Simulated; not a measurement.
# C2H7AlS: geometry relaxation

C2H7AlS, computed with RKS PBE0-D4/def2-SVP.

The input holds or restrains some coordinates. Forces given for the steps count only the free coordinates. Figures and captions count atoms from 1; the log counts them from 0 in places.

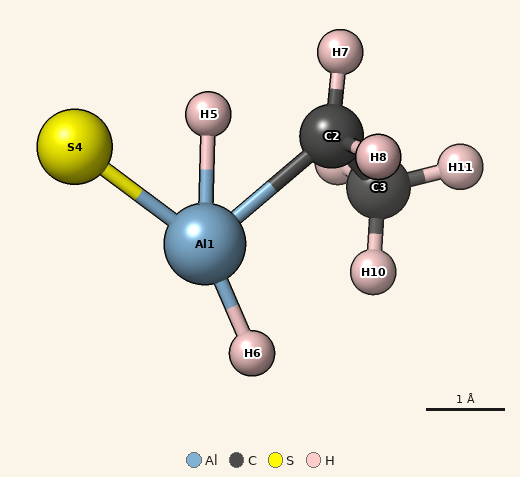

Fig. 1: The input geometry (ball-and-stick view, seen at a tilt; atoms are numbered from 1 in the order of the input). Sticks mark near contacts. Bond lengths as drawn: Al–C 2.18 Å, Al–H 1.53 to 1.68 Å, Al–S 2.11 Å, C–C 1.53 Å and C–H 1.09 to 1.10 Å.

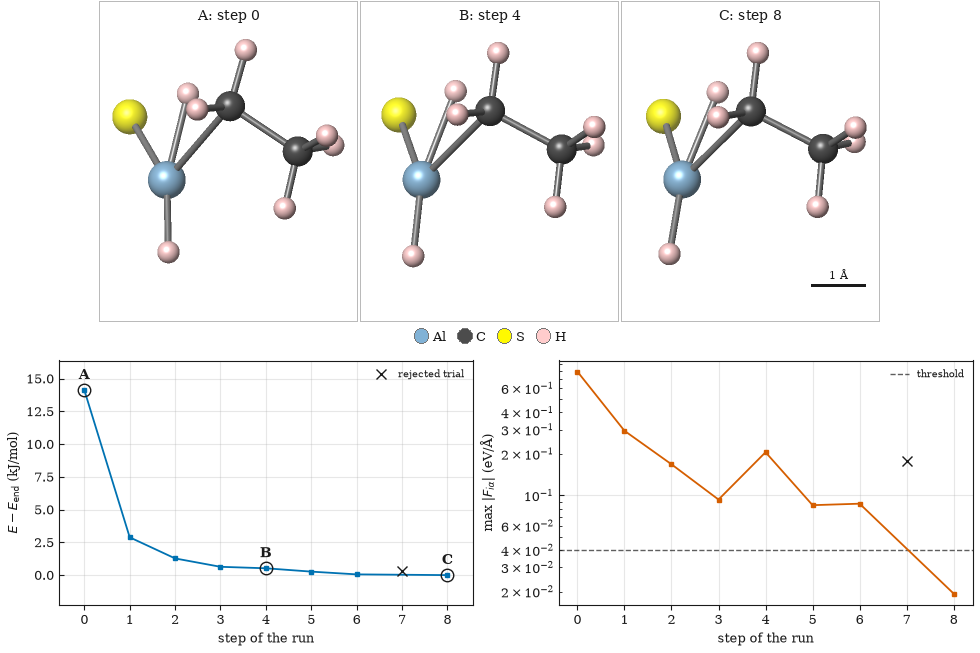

Fig. 2: Frames of the restrained relaxation (ball-and-stick view, seen at a tilt) above the curves, on which the letters mark them (the first geometry is step 0 here and step 1 in the log).

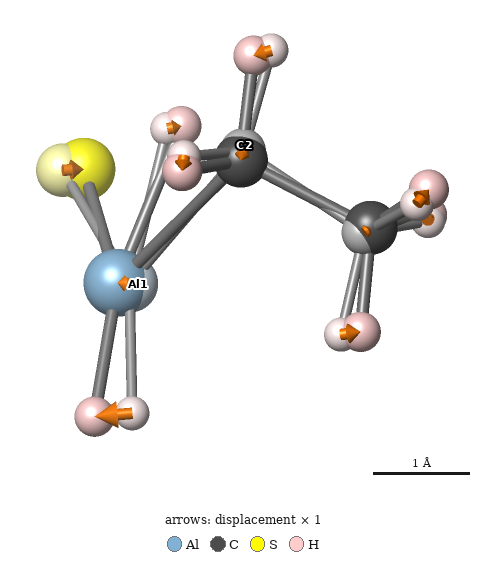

Fig. 3: Start (faint) and end (solid) with the displacements as orange arrows, at true length (ball-and-stick view, seen at a tilt). The two geometries are laid on each other by the best rigid fit. The largest move after the best rigid fit is that of H6, 0.40 Å. By element the largest moves are H 0.40 Å, S 0.23 Å, Al 0.13 Å, C 0.11 Å. Among the contacts that change: Al1–H5 1.675 → 1.782 Å, Al1–H6 1.534 → 1.579 Å, Al1–S4 2.109 → 2.096 Å, C2–H7 1.092 → 1.105 Å. Among the angles that change: Al1–C2–H7 136.3° → 126.7°, Al1–C2–C3 99.4° → 107.0°, C2–Al1–H6 106.7° → 111.1°. After 8 geometry steps the energy has fallen by 14.1 kJ/mol. Largest force component: 0.79 eV/Å at the start, 0.019 eV/Å at the end. The line search rejected the trial step at point 7 (counted from 0) and went back. (Atoms are counted from 1 in the order of the input.)

The input and output of the run follow.

## The input
```yaml
crystal:
  periodic: [false, false, false]
  atoms:
    - {symbol: Al, position_ang: [-1.057100, 1.152500, 0.559400]}
    - {symbol: C, position_ang: [0.750300, 0.063900, 0.029200]}
    - {symbol: C, position_ang: [0.129700, -1.293200, -0.322000]}
    - {symbol: S, position_ang: [-0.899200, 2.953400, -0.526500]}
    - {symbol: H, position_ang: [0.202300, 1.511400, -0.485200]}
    - {symbol: H, position_ang: [-1.820700, 0.276800, 1.561500]}
    - {symbol: H, position_ang: [1.608100, 0.229100, -0.626700]}
    - {symbol: H, position_ang: [1.176800, 0.021900, 1.043700]}
    - {symbol: H, position_ang: [-0.217900, -1.300100, -1.354400]}
    - {symbol: H, position_ang: [-0.727100, -1.516700, 0.323400]}
    - {symbol: H, position_ang: [0.854700, -2.099000, -0.202500]}
basis:
  gaussian: {orbitals: def2-SVP}
hamiltonian: {xc: pbe0, dispersion: d4}
relax: {f_tol: 0.04, max_steps: 150, escape_saddle: false, constraints: [{distance: [1, 4]}, {distance: [0, 1]}, {distance: [3, 4]}]}
```

Launch command:
```bash
dft run in.yaml --threads 4 --pin off --events-out ev --progress --plain --max-ram 9574MiB
```

## Output
```
Functional definition: PBE0
  name "PBE0"
  cite "Adamo & Barone, J. Chem. Phys. 110, 6158 (1999) doi:10.1063/1.478522"
  cite "Perdew, Burke & Ernzerhof, Phys. Rev. Lett. 77, 3865 (1996) doi:10.1103/PhysRevLett.77.3865"
  parent pbe
  parameter a = 0.25
  parameter kappa = 0.804
  parameter beta = 0.06672455060314922
  exchange = (1 - a)*pbe_x(kappa = kappa, mu = beta*pi^2/3) + a*exact_x
  correlation = pbe_c(beta = beta)
1059 factors; integrals over basis functions are off by at most 3.3e-4 eV
mean field evaluation 1: about -19597.5107 eV, gradient 4.6e1 eV
mean field evaluation 2: about -19594.9462 eV, gradient 5.4e1 eV
mean field evaluation 4: about -19602.9372 eV, gradient 3.8e0 eV
mean field evaluation 8: about -19603.0015 eV, gradient 4.6e-2 eV
mean field -19603.00155408 eV, -720.3970197206 hartree, gradient 2.4e-5 eV, S^2 0.000000; 0 other end points of the search recorded, 0 dependent functions left out
the calculation of the forces begins
reference -19603.00158266 eV, -720.3970207711 hartree; 24, 24 occupied and 75, 75 virtual orbitals, 1059 factors
relax step   1: F+E_penalty+E_count = -19603.18681882 eV  Δ(F+E_penalty+E_count) = +0.000e0 eV  max|allowed force component| = 7.923e-1 eV/Å  Δτ_max = 0.0000 Å  (26 SCF iters, accepted)
  distance C 1 - H 4 held at 1.631002 Å   reaction = +2.5523e-1 eV/Å
  distance Al 0 - C 1 held at 2.175513 Å   reaction = +3.9753e-1 eV/Å
  distance S 3 - H 4 held at 1.815040 Å   reaction = +7.8371e-1 eV/Å
these checks for a lower state are left out or cut short: starts, cluster_reference, orbital_swaps, neighbouring_geometries, increment
1059 factors; integrals over basis functions are off by at most 6.5e-4 eV
mean field evaluation 16: about -19603.0318 eV, gradient 5.0e0 eV
mean field -19603.11815587 eV, -720.4013047576 hartree, gradient 2.0e-5 eV, S^2 0.000000; 0 other end points of the search recorded, 0 dependent functions left out
[... from here on the field's lines of each further geometry are left out, up to the last ...]
relax step   2: F+E_penalty+E_count = -19603.30331155 eV  Δ(F+E_penalty+E_count) = -1.165e-1 eV  max|allowed force component| = 2.946e-1 eV/Å  Δτ_max = 0.1116 Å  (29 SCF iters, accepted)
relax step   3: F+E_penalty+E_count = -19603.32000747 eV  Δ(F+E_penalty+E_count) = -1.670e-2 eV  max|allowed force component| = 1.682e-1 eV/Å  Δτ_max = 0.0932 Å  (26 SCF iters, accepted)
relax step   4: F+E_penalty+E_count = -19603.32663917 eV  Δ(F+E_penalty+E_count) = -6.632e-3 eV  max|allowed force component| = 9.327e-2 eV/Å  Δτ_max = 0.0853 Å  (26 SCF iters, accepted)
relax step   5: F+E_penalty+E_count = -19603.32780410 eV  Δ(F+E_penalty+E_count) = -1.165e-3 eV  max|allowed force component| = 2.058e-1 eV/Å  Δτ_max = 0.0534 Å  (27 SCF iters, accepted)
relax step   6: F+E_penalty+E_count = -19603.33044876 eV  Δ(F+E_penalty+E_count) = -2.645e-3 eV  max|allowed force component| = 8.492e-2 eV/Å  Δτ_max = 0.0928 Å  (27 SCF iters, accepted)
relax step   7: F+E_penalty+E_count = -19603.33262884 eV  Δ(F+E_penalty+E_count) = -2.180e-3 eV  max|allowed force component| = 8.705e-2 eV/Å  Δτ_max = 0.0461 Å  (26 SCF iters, accepted)
relax step   8: F+E_penalty+E_count = -19603.33023652 eV  Δ(F+E_penalty+E_count) = +2.392e-3 eV  max|allowed force component| = 1.769e-1 eV/Å  Δτ_max = 0.0325 Å  (27 SCF iters, rejected (line search))
the calculation of the forces begins
reference -19603.14850475 eV, -720.4024200583 hartree; 24, 24 occupied and 75, 75 virtual orbitals, 1059 factors
relax step   9: F+E_penalty+E_count = -19603.33321586 eV  Δ(F+E_penalty+E_count) = -5.870e-4 eV  max|allowed force component| = 1.936e-2 eV/Å  Δτ_max = 0.0155 Å  (25 SCF iters, accepted)
  distance C 1 - H 4 held at 1.631002 Å   reaction = +3.6982e-1 eV/Å
  distance Al 0 - C 1 held at 2.175513 Å   reaction = +6.2794e-1 eV/Å
  distance S 3 - H 4 held at 1.815040 Å   reaction = +1.2104e0 eV/Å
1059 factors; integrals over basis functions are off by at most 7.3e-4 eV
mean field evaluation 64: about -19603.0928 eV, gradient 3.6e0 eV
mean field -19603.14847629 eV, -720.4024190124 hartree, gradient 2.0e-5 eV, S^2 0.000000; 1 other end points of the search recorded, 0 dependent functions left out
the calculation of the forces begins
reference -19603.14850475 eV, -720.4024200583 hartree; 24, 24 occupied and 75, 75 virtual orbitals, 1059 factors
Total energy: -19603.33324432 eV, -720.4092091124 hartree
Atom 0 at    -1.032263     1.227757     0.657013 Å, force     0.492173    -0.360568    -0.148709 eV/Å
Atom 1 at     0.695301     0.019401     0.120119 Å, force    -0.602925     0.667822    -0.007398 eV/Å
Atom 2 at     0.163129    -1.314695    -0.393749 Å, force     0.019355     0.014769     0.009087 eV/Å
Atom 3 at    -0.919152     2.813261    -0.708650 Å, force     0.762207    -0.934802     0.073063 eV/Å
Atom 4 at     0.225524     1.409527    -0.591939 Å, force    -0.656706     0.623343     0.081456 eV/Å
Atom 5 at    -1.851348     0.558157     1.829752 Å, force     0.004069     0.003035    -0.003230 eV/Å
Atom 6 at     1.571768     0.345662    -0.469271 Å, force    -0.005574    -0.006419     0.003980 eV/Å
Atom 7 at     1.080087    -0.041864     1.157842 Å, force     0.000362    -0.004294    -0.005059 eV/Å
Atom 8 at    -0.206252    -1.225889    -1.427629 Å, force    -0.001124     0.003290     0.001614 eV/Å
Atom 9 at    -0.669775    -1.697009     0.219704 Å, force    -0.002808     0.000469    -0.002457 eV/Å
Atom 10 at     0.942880    -2.094308    -0.393294 Å, force    -0.009029    -0.006643    -0.002346 eV/Å
Dipole moment:     0.243887    -0.606770     0.270571 e Å
```

## Trajectory as extended XYZ (Å, eV, eV/Å), 9 frames, from step=1 to step=9
```
11
Properties=species:S:1:pos:R:3:forces:R:3 step=1 energy=-19603.18682
Al   -1.0571    1.1525    0.5594    0.3695   0.4484  -0.2428
C     0.7503    0.0639    0.0292   -0.8569   0.1512   0.1256
C     0.1297   -1.2932   -0.3220   -0.0477   0.5830   0.1259
S    -0.8992    2.9534   -0.5265    0.4645  -1.2347   0.2587
H     0.2023    1.5114   -0.4852    0.4025   0.3769  -0.4244
H    -1.8207    0.2768    1.5615   -0.3705  -0.3108   0.4219
H     1.6081    0.2291   -0.6267    0.1126   0.4580  -0.2224
H     1.1768    0.0219    1.0437    0.0382   0.1909   0.2393
H    -0.2179   -1.3001   -1.3544   -0.1479  -0.1019  -0.3933
H    -0.7271   -1.5167    0.3234   -0.1818  -0.2383   0.0886
H     0.8547   -2.0990   -0.2025    0.2176  -0.3227   0.0230
11
Properties=species:S:1:pos:R:3:forces:R:3 step=2 energy=-19603.30331
Al   -1.0486    1.1857    0.5901    0.4921  -0.4065  -0.0391
C     0.7252    0.0470    0.0517   -0.7875   0.5181   0.0560
C     0.1336   -1.3187   -0.3361    0.1232   0.2946   0.1113
S    -0.8678    2.9196   -0.5466    0.6700  -0.6682  -0.0906
H     0.2712    1.5067   -0.5168   -0.4749   0.4112  -0.0190
H    -1.8725    0.3407    1.6203   -0.1272  -0.0404   0.1251
H     1.5543    0.3268   -0.6223   -0.0055  -0.0378   0.0515
H     1.1588    0.0408    1.0712    0.0454  -0.0164  -0.0455
H    -0.2297   -1.3195   -1.3723   -0.0274   0.0051  -0.1035
H    -0.7113   -1.6136    0.3099    0.0264   0.0253  -0.0107
H     0.8865   -2.1153   -0.2492    0.0655  -0.0849  -0.0355
11
Properties=species:S:1:pos:R:3:forces:R:3 step=3 energy=-19603.32001
Al   -1.0496    1.1924    0.6093    0.5067  -0.4278   0.0022
C     0.7163    0.0410    0.0718   -0.7459   0.4858   0.0022
C     0.1466   -1.3201   -0.3476    0.0921   0.0984   0.0605
S    -0.8600    2.9037   -0.5690    0.7077  -0.7939  -0.1112
H     0.2618    1.4769   -0.5543   -0.6042   0.5735   0.1273
H    -1.9151    0.4050    1.6726    0.0130   0.0216  -0.0201
H     1.5471    0.3360   -0.5947    0.0072  -0.0107   0.0435
H     1.1589    0.0206    1.0879    0.0007   0.0062  -0.0450
H    -0.2314   -1.2977   -1.3822    0.0060   0.0082   0.0121
H    -0.6865   -1.6444    0.3011    0.0378   0.0185  -0.0378
H     0.9119   -2.1135   -0.2950   -0.0211   0.0201  -0.0338
11
Properties=species:S:1:pos:R:3:forces:R:3 step=4 energy=-19603.32664
Al   -1.0310    1.2240    0.6565    0.4504  -0.3762  -0.2521
C     0.7001    0.0316    0.0962   -0.5978   0.5313   0.0445
C     0.1579   -1.3218   -0.3649   -0.0126   0.0000  -0.0004
S    -0.8756    2.8716   -0.6374    0.7742  -1.0153   0.1104
H     0.2506    1.4497   -0.5724   -0.7151   0.6597   0.0895
H    -1.9257    0.4699    1.7268    0.0800   0.0654  -0.0243
H     1.5442    0.3403   -0.5469    0.0222   0.0371   0.0182
H     1.1388   -0.0092    1.1131    0.0053  -0.0041  -0.0040
H    -0.2316   -1.2664   -1.3958    0.0121  -0.0001   0.0660
H    -0.6637   -1.6825    0.2787    0.0276   0.0124  -0.0443
H     0.9359   -2.1072   -0.3541   -0.0463   0.0899  -0.0037
11
Properties=species:S:1:pos:R:3:forces:R:3 step=5 energy=-19603.32780
Al   -1.0338    1.2226    0.6573    0.6311  -0.2633  -0.3917
C     0.6960    0.0241    0.1058   -0.6761   0.5898   0.0786
C     0.1617   -1.3239   -0.3725    0.0184   0.0068   0.0091
S    -0.8763    2.8572   -0.6476    0.7904  -0.9807   0.0362
H     0.2449    1.4313   -0.5846   -0.7428   0.7142   0.1354
H    -1.9236    0.5223    1.7372   -0.0777  -0.0984   0.1679
H     1.5481    0.3494   -0.5169    0.0406   0.0032  -0.0305
H     1.1212   -0.0244    1.1275    0.0083  -0.0013   0.0173
H    -0.2533   -1.2541   -1.3909    0.0090   0.0033   0.0088
H    -0.6382   -1.7127    0.2806    0.0153   0.0241  -0.0194
H     0.9533   -2.0917   -0.3959   -0.0166   0.0021  -0.0118
11
Properties=species:S:1:pos:R:3:forces:R:3 step=6 energy=-19603.33045
Al   -1.0513    1.2223    0.6418    0.5792  -0.2722  -0.1663
C     0.6835    0.0207    0.1131   -0.5657   0.6139   0.0019
C     0.1668   -1.3255   -0.3857   -0.0165  -0.0283  -0.0229
S    -0.8823    2.8506   -0.6780    0.7385  -1.0894   0.1105
H     0.2348    1.4228   -0.5889   -0.7020   0.7068   0.1113
H    -1.8781    0.5519    1.8125    0.0017   0.0136  -0.0505
H     1.5497    0.3501   -0.4909   -0.0069  -0.0025  -0.0022
H     1.0904   -0.0315    1.1430   -0.0286   0.0094  -0.0012
H    -0.2210   -1.2484   -1.4153    0.0124  -0.0046   0.0430
H    -0.6509   -1.7175    0.2438    0.0257   0.0107  -0.0281
H     0.9585   -2.0954   -0.3953   -0.0380   0.0425   0.0046
11
Properties=species:S:1:pos:R:3:forces:R:3 step=7 energy=-19603.33263
Al   -1.0324    1.2318    0.6564    0.4735  -0.3790  -0.1253
C     0.6924    0.0203    0.1177   -0.5701   0.5858  -0.0410
C     0.1659   -1.3202   -0.3932    0.0086   0.0871   0.0284
S    -0.9134    2.8237   -0.6987    0.7630  -0.9253   0.0457
H     0.2218    1.4114   -0.5918   -0.6301   0.6331   0.0708
H    -1.8605    0.5642    1.8231    0.0056  -0.0073   0.0055
H     1.5705    0.3441   -0.4728   -0.0421   0.0004   0.0272
H     1.0781   -0.0418    1.1552    0.0017   0.0108  -0.0036
H    -0.2112   -1.2327   -1.4241   -0.0027  -0.0024  -0.0081
H    -0.6610   -1.7053    0.2262   -0.0048  -0.0066  -0.0036
H     0.9497   -2.0955   -0.3981   -0.0026   0.0035   0.0039
11
Properties=species:S:1:pos:R:3:forces:R:3 step=8 energy=-19603.33024 accepted=F
Al   -1.0284    1.2219    0.6592    0.5255  -0.3278  -0.1707
C     0.7024    0.0170    0.1250   -0.7763   0.8047  -0.0361
C     0.1550   -1.3071   -0.3965    0.1769  -0.0760   0.0526
S    -0.9212    2.8012   -0.7150    0.7384  -0.9304   0.0675
H     0.2237    1.3975   -0.5997   -0.6573   0.6308   0.1337
H    -1.8380    0.5506    1.8358   -0.0134  -0.0004   0.0090
H     1.5735    0.3546   -0.4629    0.0483  -0.0589  -0.0305
H     1.0833   -0.0363    1.1648   -0.0084  -0.0626  -0.0277
H    -0.2012   -1.2229   -1.4359    0.0071   0.0502   0.0291
H    -0.6838   -1.6899    0.2091   -0.0003   0.0355   0.0039
H     0.9346   -2.0865   -0.3838   -0.0405  -0.0650  -0.0309
11
Properties=species:S:1:pos:R:3:forces:R:3 step=9 energy=-19603.33322
Al   -1.0323    1.2278    0.6570    0.4922  -0.3606  -0.1487
C     0.6953    0.0194    0.1201   -0.6029   0.6678  -0.0074
C     0.1631   -1.3147   -0.3937    0.0194   0.0148   0.0091
S    -0.9192    2.8133   -0.7087    0.7622  -0.9348   0.0731
H     0.2255    1.4095   -0.5919   -0.6567   0.6233   0.0815
H    -1.8513    0.5582    1.8298    0.0041   0.0030  -0.0032
H     1.5718    0.3457   -0.4693   -0.0056  -0.0064   0.0040
H     1.0801   -0.0419    1.1578    0.0004  -0.0043  -0.0051
H    -0.2063   -1.2259   -1.4276   -0.0011   0.0033   0.0016
H    -0.6698   -1.6970    0.2197   -0.0028   0.0005  -0.0025
H     0.9429   -2.0943   -0.3933   -0.0090  -0.0066  -0.0023
```

## Results in brief

| quantity | value |
| --- | --- |
| outcome | converged under the restraints of the input |
| total energy | −19603.3332 eV |
| mean-field energy | −19603.1485 eV |
| dispersion energy | −0.1847 eV |
| SCF solution under orbital rotations | stable |
| largest force (length of the vector) at the end, held atoms and coordinates included | 1.208 eV/Å |
| dipole moment | 3.40 D |
| hardware | 4 threads of Intel Xeon @ 2.50GHz, 180 GiB of memory available, shared host |
| wall time | 30 s (CPU time 99 s) |
| peak memory | 0.22 GiB |
